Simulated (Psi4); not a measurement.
**C2H3F3 (SMILES CC(F)(F)F): TPSSh/cc-pVDZ**

Aim: the energy change on altering one bond length of C2H3F3 at TPSSh/cc-pVDZ, from 2 runs. 

The calculation is run with Psi4 1.11.

3 further runs of the same task are left out: 2 that didn't finish, 1 set aside as unsound or not needed.

**What was measured.**

From NIST CCCBDB, for the gas: dipole moment 2.32 D.

The results are compared with them further down.

### Step 1. The system as given

C2H3F3 has 8 atoms, charge 0, and is taken as a singlet. SMILES: `CC(F)(F)F`. Geometry: relaxed at PBE0-D4/def2-TZVP.

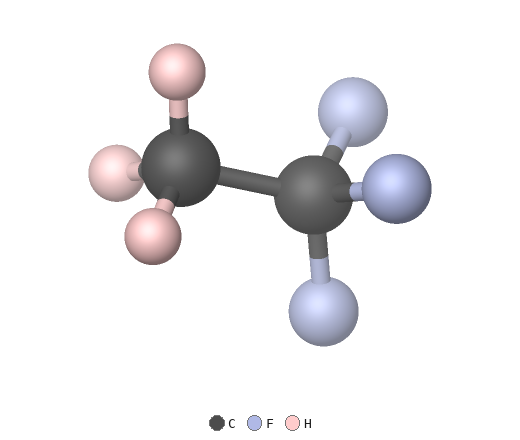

The structure, seen from a chosen angle (carbon dark grey, fluorine light blue, hydrogen pink).

### Step 2. Energy and forces at TPSSh/cc-pVDZ

Contents of job.json:

```json
{
  "schema_name": "qcschema_input",
  "schema_version": 1,
  "molecule": {
    "schema_name": "qcschema_molecule",
    "schema_version": 2,
    "symbols": ["C", "C", "F", "F", "F", "H", "H", "H"],
    "geometry": [-1.16293746, -0.26739625, 0.89100587, 1.05371129, 0.2076809, -0.80067696, 3.19892838, -0.72187538, 0.17744528, 0.74681976, -0.86587251, -3.07590721, 1.42523144, 2.68397801, -1.19033849, -0.83450306, 0.63457003, 2.71156802, -1.39461788, -2.29526135, 1.15500061, -2.85839974, 0.5160842, 0.02645617],
    "molecular_charge": 0,
    "molecular_multiplicity": 1,
    "fix_symmetry": "c1",
    "fix_com": true,
    "fix_orientation": true
  },
  "driver": "gradient",
  "model": {
    "method": "tpssh",
    "basis": "cc-pVDZ"
  },
  "keywords": {
    "puream": true,
    "e_convergence": 1e-09,
    "d_convergence": 1e-08,
    "scf_type": "pk",
    "dft_radial_points": 99,
    "dft_spherical_points": 590,
    "scf_properties": ["DIPOLE", "LOWDIN_CHARGES", "QUADRUPOLE"]
  }
}
```

Command:

```bash
$ psi4 --qcschema job.json -n 1 --memory 1600MB
```

stdout (excerpt; [...] marks lines left out):

```text
[...]
  Running in c1 symmetry.
[...]
  Nuclear repulsion =  202.116393240640150
[...]
  Multiplicity = 1
[...]
  Nalpha       = 21
  Nbeta        = 21
[...]
    Number of basis functions: 85
[...]
   @RKS iter   1:  -377.38917144737502   -1.44626e-01   7.79326e-03 DIIS/ADIIS
[...]
   @RKS iter  11:  -377.57987161088317   -1.76215e-12   6.35793e-10 DIIS
[...]
    Orbital Energies [Eh]
    ---------------------
    Doubly Occupied:
       1A    -24.632853     2A    -24.632825     3A    -24.632801
       4A    -10.353519     5A    -10.148427     6A     -1.279116
       7A     -1.189776     8A     -1.189726     9A     -0.767144
      10A     -0.639951    11A     -0.557712    12A     -0.557697
      13A     -0.519101    14A     -0.432433    15A     -0.432429
      16A     -0.417248    17A     -0.417239    18A     -0.375803
      19A     -0.375785    20A     -0.366570    21A     -0.351965
[...]
  @RKS Final Energy:  -377.57987161088317
   => Energetics <=
    Nuclear Repulsion Energy =            202.1163932406401500
    One-Electron Energy =                -923.9798372094718388
    Two-Electron Energy =                 383.5694390305740740
    DFT Exchange-Correlation Energy =     -39.2858666726255450
    Empirical Dispersion Energy =           0.0000000000000000
    VV10 Nonlocal Energy =                  0.0000000000000000
    Total Energy =                       -377.5798716108831741
[...]
 Multipole Moments:
 ------------------------------------------------------------------------------------
     Multipole            Electronic (a.u.)      Nuclear  (a.u.)        Total (a.u.)
 ------------------------------------------------------------------------------------
 L = 1.  Multiply by 2.5417464519 to convert [e a0] to [Debye]
 Dipole X            :        -43.2379862           42.5959385           -0.6420477
 Dipole Y            :         -8.5005173            8.3631719           -0.1373455
 Dipole Z            :         32.8543403          -32.3642055            0.4901348
 Magnitude           :                                                    0.8193419
 L = 2.  Multiply by 1.3450342976 to convert [e a0^2] to [Debye ang]
 Quadrupole XX       :       -161.7610109          140.9876943          -20.7733166
 Quadrupole XY       :        -12.2239471           12.1997954           -0.0241516
[...]
  -Total Gradient:
     Atom            X                  Y                   Z
    ------   -----------------  -----------------  -----------------
       1       -0.000370293845    -0.000110004894     0.000287064015
       2        0.006730676752     0.001509387132    -0.005091137400
       3       -0.012084998619     0.005381869957    -0.005816778049
       4        0.002013887063     0.006220756114     0.012843063608
       5       -0.001898687250    -0.014210864397     0.002053945310
       6       -0.000651276246    -0.002572177878    -0.005575166121
       7        0.000988311802     0.006028907842    -0.001017005779
       8        0.005276822740    -0.002228247053     0.002299205923
[...]
```

The result, in JSON:

```text
{
 "driver": "gradient",
 "model": {
  "method": "tpssh",
  "basis": "cc-pVDZ"
 },
 "success": true,
 "return_result": [-0.00037029384451686687, -0.00011000489375878955, 0.000287064014624909, 0.00673067675214202, 0.0015093871322478629, -0.005091137399941867, -0.012084998618569653, 0.00538186995749132, -0.005816778048864157, 0.0020138870634661826, 0.006220756113765463, 0.012843063608378169, -0.001898687249631957, -0.014210864397391054, 0.00205394530989423, -0.0006512762455808743, -0.002572177877619458, -0.005575166121454672, 0.0009883118024525545, 0.006028907841977821, -0.001017005778684972, 0.005276822740423848, -0.0022282470531164306, 0.0022992059230358963],
 "properties": {
  "calcinfo_nbasis": 85,
  "calcinfo_nmo": 85,
  "calcinfo_nalpha": 21,
  "calcinfo_nbeta": 21,
  "calcinfo_natom": 8,
  "nuclear_repulsion_energy": 202.11639324064015,
  "return_energy": -377.5798716108832,
  "return_gradient": [-0.00037029384451686687, -0.00011000489375878955, 0.000287064014624909, 0.00673067675214202, 0.0015093871322478629, -0.005091137399941867, -0.012084998618569653, 0.00538186995749132, -0.005816778048864157, 0.0020138870634661826, 0.006220756113765463, 0.012843063608378169, -0.001898687249631957, -0.014210864397391054, 0.00205394530989423, -0.0006512762455808743, -0.002572177877619458, -0.005575166121454672, 0.0009883118024525545, 0.006028907841977821, -0.001017005778684972, 0.005276822740423848, -0.0022282470531164306, 0.0022992059230358963],
  "scf_one_electron_energy": -923.9798372094718,
  "scf_two_electron_energy": 383.5694390305741,
  "scf_xc_energy": -39.285866672625545,
  "scf_dipole_moment": [-0.6420476913748558, -0.13734545084964367, 0.490134801160373],
  "scf_total_energy": -377.5798716108832,
  "scf_total_gradient": [-0.00037029384451686687, -0.00011000489375878955, 0.000287064014624909, 0.00673067675214202, 0.0015093871322478629, -0.005091137399941867, -0.012084998618569653, 0.00538186995749132, -0.005816778048864157, 0.0020138870634661826, 0.006220756113765463, 0.012843063608378169, -0.001898687249631957, -0.014210864397391054, 0.00205394530989423, -0.0006512762455808743, -0.002572177877619458, -0.005575166121454672, 0.0009883118024525545, 0.006028907841977821, -0.001017005778684972, 0.005276822740423848, -0.0022282470531164306, 0.0022992059230358963],
  "scf_iterations": 11
 }
}
```

Wall time 94 s (1 thread of Intel Xeon at 2.70GHz, shared host); peak memory 0.92 GiB.

### Step 3. The distorted shape, same level

Contents of c2h3f3.xyz:

```xyz
8
C2H3F3
C     -1.201938    -0.267208     0.919129
C      0.557600     0.109900    -0.423700
F      1.692800    -0.382000     0.093900
F      0.395200    -0.458200    -1.627700
F      0.754200     1.420300    -0.629900
H     -1.028138     0.210092     1.882529
H     -1.324538    -1.340308     1.058829
H     -2.099138     0.147392     0.461629
```

Contents of calc.py:

```python
import psi4

psi4.set_memory('1600 MB')
psi4.set_num_threads(1)
psi4.core.set_output_file('run.log', False)

with open('c2h3f3.xyz') as f:
    atoms = ''.join(f.readlines()[2:])
mol = psi4.geometry('0 1\n' + atoms + 'symmetry c1')

psi4.set_options({
    'basis': 'cc-pVDZ',
    'puream': True,
    'e_convergence': 1e-09,
    'd_convergence': 1e-08,
    'scf_type': 'pk',
    'dft_radial_points': 99,
    'dft_spherical_points': 590,
})

E = psi4.gradient('TPSSH')
print('gradient / Eh bohr^-1')
print(E.np.round(6))
for k, v in sorted(psi4.core.scalar_variables().items()):
    print(f'{k:45s} {v:18.10f}')
```

Command:

```bash
$ python calc.py
```

run.log (excerpt; [...] marks lines left out):

```text
[...]
  Running in c1 symmetry.
[...]
  Nuclear repulsion =  185.865489076026563
[...]
  Multiplicity = 1
[...]
  Nalpha       = 21
  Nbeta        = 21
[...]
    Number of basis functions: 85
[...]
   @RKS iter   1:  -377.17466329102194   -3.83610e-01   8.94942e-03 ADIIS/DIIS
[...]
   @RKS iter  12:  -377.48330964042674   -8.52651e-13   7.56816e-10 DIIS
[...]
  @RKS Final Energy:  -377.48330964042674
   => Energetics <=
    Nuclear Repulsion Energy =            185.8654890760265630
    One-Electron Energy =                -891.4036845712930699
    Two-Electron Energy =                 367.1611786948439544
    DFT Exchange-Correlation Energy =     -39.1062928400041088
    Empirical Dispersion Energy =           0.0000000000000000
    VV10 Nonlocal Energy =                  0.0000000000000000
    Total Energy =                       -377.4833096404267394
[...]
 Multipole Moments:
 ------------------------------------------------------------------------------------
     Multipole            Electronic (a.u.)      Nuclear  (a.u.)        Total (a.u.)
 ------------------------------------------------------------------------------------
 L = 1.  Multiply by 2.5417464519 to convert [e a0] to [Debye]
 Dipole X            :          6.2717099           -6.8458626           -0.5741527
 Dipole Y            :          1.3440988           -1.4668963           -0.1227976
 Dipole Z            :         -4.7863464            5.2246644            0.4383180
 Magnitude           :                                                    0.7327027
[...]
  -Total Gradient:
     Atom            X                  Y                   Z
    ------   -----------------  -----------------  -----------------
       1       -0.036671298191    -0.007890412246     0.027992038360
       2        0.033813431424     0.007313537651    -0.025761993531
       3        0.006959132987     0.003000245874    -0.008186067812
       4        0.009652239492     0.003170509177    -0.004658841404
       5        0.008897922863    -0.000747401235    -0.006677889534
       6       -0.011980994881    -0.006841788025    -0.001518569006
       7       -0.009099043990     0.008253081449     0.006489006263
       8       -0.001565768493    -0.006236602692     0.012304852332
[...]
```

On the terminal:

```text
gradient / Eh bohr^-1
[[-0.036671 -0.00789   0.027992]
 [ 0.033813  0.007314 -0.025762]
 [ 0.006959  0.003    -0.008186]
 [ 0.009652  0.003171 -0.004659]
 [ 0.008898 -0.000747 -0.006678]
 [-0.011981 -0.006842 -0.001519]
 [-0.009099  0.008253  0.006489]
 [-0.001566 -0.006237  0.012305]]
CURRENT ENERGY                                   -377.4833096404
CURRENT REFERENCE ENERGY                         -377.4833096404
DD SOLVATION ENERGY                                 0.0000000000
DFT FUNCTIONAL TOTAL ENERGY                      -377.4833096404
DFT TOTAL ENERGY                                 -377.4833096404
DFT VV10 ENERGY                                     0.0000000000
DFT XC ENERGY                                     -39.1062928400
GRID ELECTRONS ALPHA                               20.9999999754
GRID ELECTRONS BETA                                20.9999999754
GRID ELECTRONS TOTAL                               41.9999999507
NUCLEAR REPULSION ENERGY                          185.8654890760
ONE-ELECTRON ENERGY                              -891.4036845713
PCM POLARIZATION ENERGY                             0.0000000000
PE ENERGY                                           0.0000000000
SCF ITERATION ENERGY                             -377.4833096404
SCF ITERATIONS                                     12.0000000000
SCF TOTAL ENERGY                                 -377.4833096404
TWO-ELECTRON ENERGY                               367.1611786948
XC GRID RADIAL POINTS                              99.0000000000
XC GRID SPHERICAL POINTS                          590.0000000000
XC GRID TOTAL POINTS                           445769.0000000000
```

Wall time 92 s (1 thread of Intel Xeon at 2.70GHz, shared host); peak memory 1.1 GiB.

### Step 4. Outcome

At TPSSh/cc-pVDZ:

| quantity | value |
| --- | --- |
| first shape: total energy | -377.57987 Eh |
| first shape: dipole moment | 2.08 D |
| first shape: HOMO energy | -9.58 eV |
| first shape: LUMO energy | 1.96 eV |
| first shape: HOMO–LUMO gap | 11.53 eV |
| first shape: largest force on an atom | 0.745 eV/Å |
| distorted shape: total energy | -377.48331 Eh |
| distorted shape: dipole moment | 1.86 D |
| distorted shape: HOMO energy | -7.72 eV |
| distorted shape: LUMO energy | -1.71 eV |
| distorted shape: HOMO–LUMO gap | 6.01 eV |
| distorted shape: largest force on an atom | 2.407 eV/Å |
| energy change with the C1–C2 bond stretched from 1.497 to 2.245 Å | 2.628 eV |

What this shows: With the C1–C2 bond stretched from 1.497 to 2.245 Å the energy rises by 2.63 eV (61 kcal/mol). The first shape isn't relaxed at this level, so the change isn't measured from a minimum. The largest force (first shape) is 0.74 eV/Å: the shape isn't a stationary point for this species at this level. Experiment gives 2.32 D for the dipole moment (NIST CCCBDB), so the computed value is 0.24 D (10 %) too low.
